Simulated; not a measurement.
# HfTaNO₃: 7 runs along one coordinate

System: HfTaNO₃ (Pmm2, 6 atoms in the cell).
Method: Kohn-Sham DFT of a periodic cell, PBEsol, all-electron LAPW, scalar-relativistic, no spin polarisation.

The 7 runs differ only in the geometry, by an even scaling of the cell at fixed fractional positions. The structure derives from a Materials Project entry.

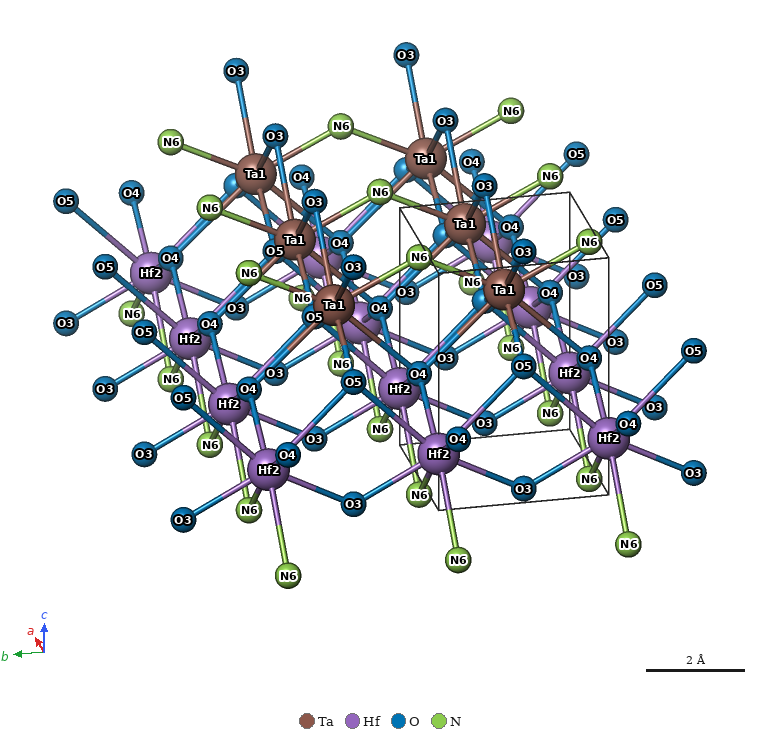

Figure 1. The structure of run 4 (ball-and-stick view of the cell of the calculation, repeated 3 × 2 × 1, seen at an oblique angle; bonded neighbours outside the cell are drawn too; atoms are numbered from 1 in the order of the input). An atom can appear more than once, as a periodic image.

**Input of run 4**
```yaml
crystal:
  lattice:
    - [3.523455, 0.0, 0.0]
    - [0.0, 3.589589, 0.0]
    - [0.0, 0.0, 5.294251]
  atoms:
    - { symbol: Ta, position: [0.5, 0.5, 0.760672] }
    - { symbol: Hf, position: [0.0, 0.0, 0.238067] }
    - { symbol: O, position: [0.0, 0.5, 0.059211] }
    - { symbol: O, position: [0.5, 0.0, 0.438362] }
    - { symbol: O, position: [0.0, 0.5, 0.57461] }
    - { symbol: "N", position: [0.5, 0.0, 0.929078] }
kpoints:
  mp_grid: { grid: [8, 8, 5] }
scf:
  occupations: { method: fermi_dirac, width: 0.05 }
hamiltonian:
  xc: pbesol
  pseudopotentials: { kind: all_electron, lapw: { basis_error: 0.001 } }
output:
  forces: true
  stress: true
  eigenvalues: true
```

Command:
```bash
dft run input.yaml --threads 4 --pin off --max-ram 12288MiB --backend cpu --events-out ev --progress --plain --runs-dir out
```

Run 2 differs from it as follows:
```diff
-    - [3.523455, 0.0, 0.0]
-    - [0.0, 3.589589, 0.0]
-    - [0.0, 0.0, 5.294251]
+    - [3.4758349057, 0.0, 0.0]
+    - [0.0, 3.5410750935, 0.0]
+    - [0.0, 0.0, 5.2226982963]
```

**Results, with one run withheld**

| run | volume per atom (Å³) | free energy per atom, from the lowest run given (meV) | pressure (GPa) | gap on the mesh (eV) |
| --- | --- | --- | --- | --- |
| 1 | 10.490 | 10.80 | 10.18 | 1.96 |
| 2 | 10.714 | ? | ? | ? |
| 3 | 10.937 | 0.00 | −1.99 | 1.89 |
| 4 | 11.160 | 6.45 | −7.17 | 1.85 |
| 5 | 11.383 | 19.73 | −11.82 | 1.82 |
| 6 | 11.606 | 39.17 | −16.00 | 1.78 |
| 7 | 11.830 | 64.12 | −19.76 | 1.75 |

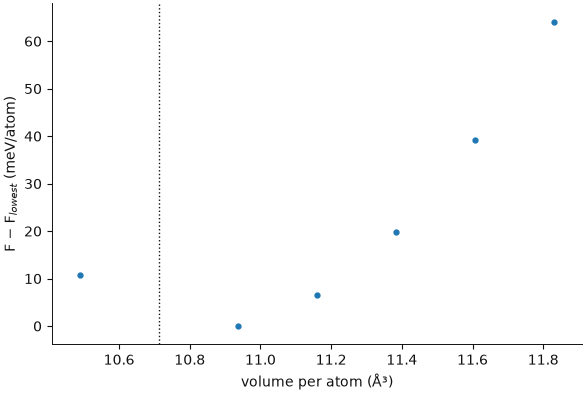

Figure 2. Free energy per atom of the runs given; the dotted line marks run 2.

Estimate the energy of run 2 from the others.

A cubic polynomial in V^(−2/3) (the Birch–Murnaghan form), fitted to the 6 runs given, misses them by at most 0.03 meV per atom. With x = V^(−2/3) − 0.19953 Å⁻², it reads F = 9.3899 − 4465.6 x + 5.0072e+05 x² + 4.5072e+05 x³ (meV per atom). At run 2 it gives 1.12 meV per atom, and the run itself gives 1.17. The slope of the fit gives a pressure −dF/dV of 3.75 GPa there, and the run prints 3.77 GPa. The fit has its minimum at 10.856 Å³ per atom, where V d²F/dV² gives 277 GPa. Cell shape and fractional positions are held, so this is the stiffness under even scaling; the relaxed bulk modulus wasn't computed. The gap on the mesh goes, without turning, from 1.96 eV in run 1 to 1.75 eV in run 7; run 2 has 1.92 eV. These are gaps of this functional on this mesh, which can miss the band edges; they aren't the measured gap.

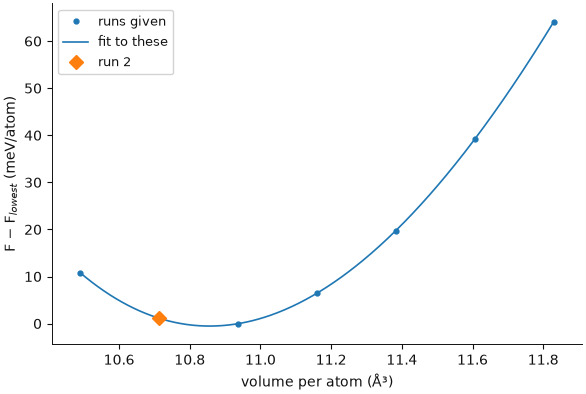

Figure 3. The fit and the withheld run.

**Output, shortened to warnings, some set-up lines, iterations and results (run 2)**
```
Basis set: ecut = 468.5736261996297 eV, 1475 PW (Γ), exchange–correlation at level 2
Symmetry: 4 space group operations
k-points: 75 of 320 (time reversal used)
Initial density: superposition of atomic densities (chi_scale 0.1, normalization cell, long waves kept (reshape's long-wave potential 0.07 eV rms))
[...]
SCF iter   1: F=—  HF=-842197.070500 eV  |F-HF|=—  |Δ(HF+E_count)|=         —  Δρ=1.69e-1  dr2=2.14e1  ethr=1.78e-2  ⟨swp⟩=2.0  Hψ=33590  notcnv=0
SCF iter   2: F=—  HF=-842188.892033 eV  |F-HF|=—  |Δ(HF+E_count)|=    8.18e0  Δρ=3.42e-2  dr2=3.98e-1  ethr=3.32e-4  ⟨swp⟩=2.0  Hψ=27355  notcnv=0
SCF iter   3: F=—  HF=-842188.566514 eV  |F-HF|=—  |Δ(HF+E_count)|=         —  Δρ=3.46e-2  dr2=9.11e-1  ethr=3.32e-4  ⟨swp⟩=3.0  Hψ=17420  notcnv=0
SCF iter   4: F=—  HF=-842188.588275 eV  |F-HF|=—  |Δ(HF+E_count)|=   2.18e-2  Δρ=8.83e-3  dr2=6.47e-2  ethr=3.32e-4  ⟨swp⟩=2.5  Hψ=16529  notcnv=0
SCF iter   5: F=—  HF=-842188.420181 eV  |F-HF|=—  |Δ(HF+E_count)|=   1.68e-1  Δρ=6.07e-3  dr2=2.80e-2  ethr=5.40e-5  ⟨swp⟩=3.0  Hψ=17166  notcnv=0
SCF iter   6: F=—  HF=-842188.414062 eV  |F-HF|=—  |Δ(HF+E_count)|=   6.12e-3  Δρ=1.80e-3  dr2=3.41e-3  ethr=2.33e-5  ⟨swp⟩=2.0  Hψ=16165  notcnv=0
SCF iter   7: F=—  HF=-842188.412024 eV  |F-HF|=—  |Δ(HF+E_count)|=   2.04e-3  Δρ=1.70e-3  dr2=2.68e-3  ethr=2.84e-6  ⟨swp⟩=2.9  Hψ=16160  notcnv=0
SCF iter   8: F=—  HF=-842188.411349 eV  |F-HF|=—  |Δ(HF+E_count)|=   6.74e-4  Δρ=5.13e-4  dr2=2.20e-4  ethr=2.24e-6  ⟨swp⟩=2.9  Hψ=15880  notcnv=0
SCF iter   9: F=—  HF=-842188.411508 eV  |F-HF|=—  |Δ(HF+E_count)|=   1.59e-4  Δρ=4.27e-4  dr2=1.74e-4  ethr=1.83e-7  ⟨swp⟩=3.0  Hψ=16556  notcnv=0
SCF iter  10: F=—  HF=-842188.411463 eV  |F-HF|=—  |Δ(HF+E_count)|=   4.48e-5  Δρ=1.12e-4  dr2=1.10e-5  ethr=1.45e-7  ⟨swp⟩=2.9  Hψ=15943  notcnv=0
SCF iter  11: F=—  HF=-842188.411470 eV  |F-HF|=—  |Δ(HF+E_count)|=   6.80e-6  Δρ=4.39e-5  dr2=1.38e-6  ethr=9.16e-9  ⟨swp⟩=3.0  Hψ=16469  notcnv=0
SCF iter  12: F=—  HF=-842188.411470 eV  |F-HF|=—  |Δ(HF+E_count)|=   2.72e-7  Δρ=1.72e-5  dr2=1.79e-7  ethr=1.15e-9  ⟨swp⟩=3.0  Hψ=16453  notcnv=0
SCF iter  13: F=-842188.411470 eV  HF=-842188.411470 eV  |F-HF|=3.59e-8  |Δ(HF+E_count)|=   4.69e-8  Δρ=7.15e-6  dr2=4.00e-8  ethr=1.49e-10  ⟨swp⟩=3.0  Hψ=15959  notcnv=0
SCF 1 converged in 13 iterations: F = -842188.411470 eV  dr2 = 4.00e-8
SCF converged after 13 iterations
Free energy (F): -842188.411470 eV
Harris-Foulkes:  -842188.411470 eV  (|F-HF|=3.59e-8)
Internal energy: -842188.411470 eV  (E = F + TS)
E sigma→0 (E₀):  -842188.411470 eV
Fermi energy:    18.190077 eV
--- Per-component energies (eV) ---
  E_band       = -13873.564120
  E_kinetic    = 937661.364175
  E_xc         = -17650.416597
  E_electrostatic = -1762199.359047  (all electrons and nuclei)
  E_smearing   = -0.000000  (= −TS)
  E_closure    = 0.000000  (closes the sum)
  E_atoms      = -842129.998283  (free atoms, spherical and without spin; not in F)
  Σ components = -842188.411470   (vs F -842188.411470, Δ=0.00e0)
  Basis errors (estimates in eV, not in F): energy 4.4e-4 per atom: plane waves 4.0e-4 (2.3e-4 summed), levels above the bands 2.8e-89, relativity 3.9e-8, radial functions 4.3e-5, core shells 2.8e-10; eigenvalues (radial functions only) 2.3e-6; not estimated: angular momenta, meshes, grids; target …
--- Forces (eV/Å), atoms counted from 1 ---
  atom   1  Ta     0.00000000     0.00000000    -0.04288544
  atom   2  Hf    -0.00000000     0.00000000     0.04598697
  atom   3  O      0.00000000     0.00000000    -0.35741657
  atom   4  O      0.00000000    -0.00000000     0.36004145
  atom   5  O     -0.00000000     0.00000000    -0.11019030
  atom   6  N      0.00000000    -0.00000000     0.10445126
  max |Σ_I F_I| component: 1.26e-5 eV/Å
--- Stress (GPa, compression-positive) ---
        3.989138      -0.000000       0.000000
       -0.000000       4.624689      -0.000000
        0.000000      -0.000000       2.697659
  P = ⅓ Tr σ = 3.7705 GPa (37.705 kbar)
```

Notes: Spin–orbit coupling is left out, which matters for Hf and Ta.

Time and hardware: 7 timed runs behind this (PBEsol single point; inputs of 6 atoms) took 1.7 to 2.3 min of wall time each (median 1.8 min), on 4 threads of AMD EPYC 7R13 (Zen 3). The hosts were shared, so the times are rough. The program was a development build.
